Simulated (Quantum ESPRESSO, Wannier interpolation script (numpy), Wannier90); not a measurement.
# AlRh: Hall response under strain, part 2 of 2

Aim: follow the Hall conductivities of AlRh as the cell is strained.

Quantum ESPRESSO and Wannier90; PBE, plane waves, spinors with spin–orbit coupling; Wannier interpolation.

So far. Step 6 (Sums over the zone): On the meshes from coarse to fine the spin Hall component z:xy at 300 K reads 24, 23 and 23 (hbar/e) S/cm. The value is small, and the last step changes it by about 0.5. Step 7 (The state with spin–orbit coupling, Quantum ESPRESSO): The run, held to time reversal, converged; its Fermi energy lies at 17.22 eV on this program's zero.

## (9) Interpolation on dense meshes

Level of this step: Wannier interpolation of PBE plane-wave DFT on spinors with spin-orbit coupling, PseudoDojo norm-conserving fully relativistic potentials; rigid bands, intrinsic parts (Wannier interpolation script (numpy)).

The same sums are made on Wannier90's model.

berry.in

```
seed = w
model = wannier90
reduce_mesh = true
fermi_energy = 17.21547
temperature = 300
threads = 4
electrons = 12
meshes = 20 20 20  45 45 45  70 70 70
outer_window = 6.2 52.33
frozen_window = 6.2 20.22
l_leaves_out = 4  # p shells of the metals
broadening = 0.05
```

On the command line:

```
python berry.py berry.in
```

The log of the run:

```text
Wannier interpolation of Berry-phase quantities

 bands 54, functions 26, k-points 125 (5 5 5), neighbours 6
 states in the outer window: 48 to 52; frozen: 12 to 14
 subspace: Omega_I = 22.3289 A^2 [...]; least singular value of the projections 1.90e-01; [...]; share on the trial orbitals 0.9780
 total spread 37.9781 A^2
   n      centre (A)                     spread (A^2)
   1    0.0000    0.0000    0.0000     1.5354
   2    0.0000    0.0000    0.0000     1.5354
   3    0.0000    0.0000    0.0000     1.5174
   4    0.0000    0.0000    0.0000     1.5174
   5    0.0000    0.0000    0.0000     1.5775
   6    0.0000    0.0000    0.0000     1.5775
[...]
sums are averaged over 32 operations of the point group (16 with time reversal)
 Fermi level of the model for 12 electrons at 300 K: 17.2259 eV (+10 meV from the typed one)
 model ready after 3 s

 anomalous Hall conductivity at the Fermi level (S/cm)
   mesh            T = 0: yz          zx          xy    |  T: yz          zx          xy       seconds   points summed
   20   20   20          0.0         0.0         0.0  |         0.0         0.0         0.0       2.3      8000
   45   45   45          0.0         0.0         0.0  |         0.0         0.0         0.0       2.8      9375
   70   70   70          0.0         0.0         0.0  |         0.0         0.0         0.0      10.3     36000
 mesh 20 20 20: spin Hall z:xy x:yz y:zx      21.1      42.1      57.2; orbital    1424.0     951.1     851.3; Nernst   0.000   0.000   0.000
 mesh 45 45 45: spin Hall z:xy x:yz y:zx      28.4      46.3      57.9; orbital    1430.8     970.1     845.6; Nernst   0.000   0.000   0.000
 mesh 70 70 70: spin Hall z:xy x:yz y:zx      27.3      45.7      58.3; orbital    1435.0     977.3     850.9; Nernst   0.000   0.000   0.000
 largest part removed by the averaging on the shifted mesh 20 20 20 (noise of model and mesh): ahc 0, shc 56, ohc 104

 at the Fermi level, T = 300 K: states below 12.000, density of states 0.782 /eV a cell
[...]
plasma energies xx yy zz (eV):    5.214    5.214    4.800
[...]
spin Hall conductivity ((hbar/e) S/cm); rows current, columns field
   x         0.0        0.0        0.0
             0.0        0.0       45.7
             0.0      -58.3        0.0
   y         0.0        0.0      -45.7
             0.0        0.0        0.0
            58.3        0.0        0.0
   z         0.0       27.3        0.0
           -27.3        0.0        0.0
             0.0        0.0        0.0
 orbital (atom-centred) Hall conductivity ((hbar/e) S/cm); rows current, columns field
   x         0.0        0.0        0.0
             0.0        0.0      977.3
             0.0     -850.9        0.0
   y         0.0        0.0     -977.3
             0.0        0.0        0.0
           850.9        0.0        0.0
   z         0.0     1435.0        0.0
         -1435.0        0.0        0.0
             0.0        0.0        0.0
[...]
done after 18 s
```

It took 18 s on 4 threads of Intel Xeon 6975P-C (Granite Rapids), shared host; peak memory 0.38 GiB; 69 s of CPU time.

The model follows the run's bands within 1.5 eV of the Fermi energy to 30 meV r.m.s. and 89 meV at worst, inside the 50 and 400 meV that were set as limits.

On the meshes from coarse to fine the spin Hall component z:xy at 300 K reads 21, 28 and 27 (hbar/e) S/cm. The value is small, and the last step changes it by about 1.

## (10) The other members

The remaining members follow the same steps, on meshes that follow the cell. Their meshes and the values on the three meshes of the zone sum are listed; a run whose values don't stand shows the reason.

```
                run  SCF mesh  Wannier mesh  finest sum  spin Hall value on the three meshes
axial strain -0.030     7×7×7         5×5×5    70×70×70                           20, 23, 25
axial strain -0.020     7×7×7         5×5×5    70×70×70                           24, 23, 26
axial strain -0.010     7×7×7         5×5×5    70×70×70                           40, 30, 33
axial strain +0.010     7×7×7         5×5×5    70×70×70                           52, 27, 28
axial strain +0.020     7×7×7         5×5×5    70×70×70                           28, 33, 42
axial strain +0.030     7×7×7         5×5×5    70×70×70                           17, 63, 56
axial strain +0.040     7×7×7         5×5×5    70×70×70                           31, 79, 81
```

## (11) Side by side

```
                run  spin Hall conductivity ((hbar/e) S/cm)  miss along the path near the Fermi energy, r.m.s. (eV)
         unstrained                                      23                                                  0.0289
axial strain -0.040                                      27                                                  0.0303
axial strain -0.030                                      25                                                  0.0313
axial strain -0.020                                      26                                                  0.0351
axial strain -0.010                                      33                                                  0.0332
axial strain +0.010                                      28                                                  0.0324
axial strain +0.020                                      42                                                  0.0317
axial strain +0.030                                      56                                                  0.0306
axial strain +0.040                                      81                                                  0.0288
```

The runs together, line z:xy. Spin Hall conductivity, z:xy against shift of the Fermi energy, zero at the neutral filling; values in (hbar/e) S/cm:

```
shift of the Fermi energy (eV)  unstrained  axial strain -0.040  axial strain -0.030  axial strain -0.020  axial strain -0.010  axial strain +0.010
                         -1.50        40.8                  111                 80.5                 64.4                 55.4                 31.4
                         -1.25        28.1                 77.7                 64.3                 52.8                 42.7                 20.1
                         -1.00        30.7                 84.1                 74.1                 59.7                 47.7                 19.4
                         -0.75        61.1                  123                  130                   84                 77.6                 42.7
                         -0.50         136                  149                  152                  139                  135                  141
                         -0.25        64.9                 79.1                 62.7                 59.7                   65                 76.1
                          0.00        23.3                 27.3                 25.0                 25.5                 32.8                 27.6
                          0.25        -2.3                  6.4                  1.6                  2.7                 12.9                 -1.9
                          0.50       -17.1                -55.8                -45.6                -27.3                  0.7                  -19
                          0.75       -19.5                 78.5                 54.5                 38.5                 38.7                -56.6
                          1.00        30.5                  101                  100                  104                  110                 -103
                          1.25        65.5                 96.3                 93.3                 96.4                  111                 56.4
                          1.50          71                 79.7                   85                 91.9                  105                 72.4
```

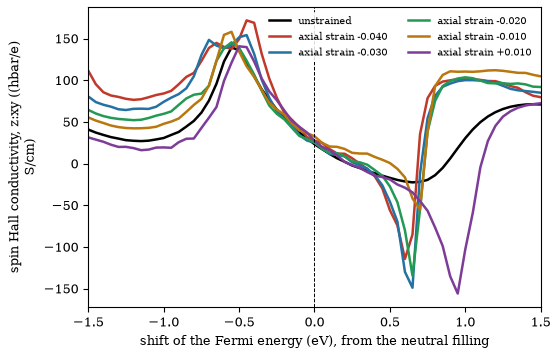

Spin Hall conductivity, z:xy against shift of the Fermi energy.

The three components z:xy, x:yz and y:zx, in (ħ/e) S/cm:

```
                run  z:xy  x:yz  y:zx
         unstrained    23    23    23
axial strain -0.040    27    46    58
axial strain -0.030    25    38    47
axial strain -0.020    26    32    38
axial strain -0.010    33    29    31
axial strain +0.010    28    22    20
axial strain +0.020    42    27    24
axial strain +0.030    56    41    36
axial strain +0.040    81    58    49
```

## (12) Summary of results

| Item | Value |
| --- | --- |
| spin Hall conductivity z:xy, unstrained | 23 (hbar/e) S/cm |
| spin Hall conductivity z:xy, axial strain -0.040 | 27 (hbar/e) S/cm, in doubt |
| spin Hall conductivity z:xy, axial strain -0.030 | 25 (hbar/e) S/cm, in doubt |
| spin Hall conductivity z:xy, axial strain -0.020 | 26 (hbar/e) S/cm |
| spin Hall conductivity z:xy, axial strain -0.010 | 33 (hbar/e) S/cm, in doubt |
| spin Hall conductivity z:xy, axial strain +0.010 | 28 (hbar/e) S/cm, in doubt |
| spin Hall conductivity z:xy, axial strain +0.020 | 42 (hbar/e) S/cm, in doubt |
| spin Hall conductivity z:xy, axial strain +0.030 | 56 (hbar/e) S/cm, in doubt |
| spin Hall conductivity z:xy, axial strain +0.040 | 81 (hbar/e) S/cm |

**Reading.** The component that moves most, z:xy, spans 23 to 81 (ħ/e) S/cm over the 9 runs whose values stand. Atoms moved with the cell and were not relaxed. In doubt for axial strain -0.040: the spin Hall value (on the coarsest mesh the averaging over the point group removed a part that isn't small against it). In doubt for axial strain -0.030: the spin Hall value (on the coarsest mesh the averaging over the point group removed a part that isn't small against it). In doubt for axial strain -0.010: the spin Hall value (on the coarsest mesh the averaging over the point group removed a part that isn't small against it). In doubt for axial strain +0.010: the spin Hall value (on the coarsest mesh the averaging over the point group removed a part that isn't small against it). In doubt for axial strain +0.020: the spin Hall value (not converged in the mesh). In doubt for axial strain +0.030: the spin Hall value (not converged in the mesh). Axial strain changes the main axis by the stated share at fixed volume. Only the intrinsic part is computed; wherever there are carriers, scattering adds side-jump and skew parts of either sign. The cell comes from a database of computed structures and need not be a phase that has been made.

[Logs and program files are shortened in this print: banners, set-up blocks, solver, clock and traceback lines can be left out without a mark of their own.]

[Logs are printed without paths, hosts, clocks, repeated set-up lines and the standing remarks that a program may print on its own settings, such as how far it seeks lower states.]

[Hosts, paths, dates, database ids (printed as entryN), source tags and the programs' standing remarks are cut or masked in the printed files.]

[Where a cell is said to come from a database of computed structures, the database is the Materials Project.]

[Lattice constants of own cells that a recipe calls measured were typed without a cited source.]

[This study's Quantum ESPRESSO runs used version 7.5.]
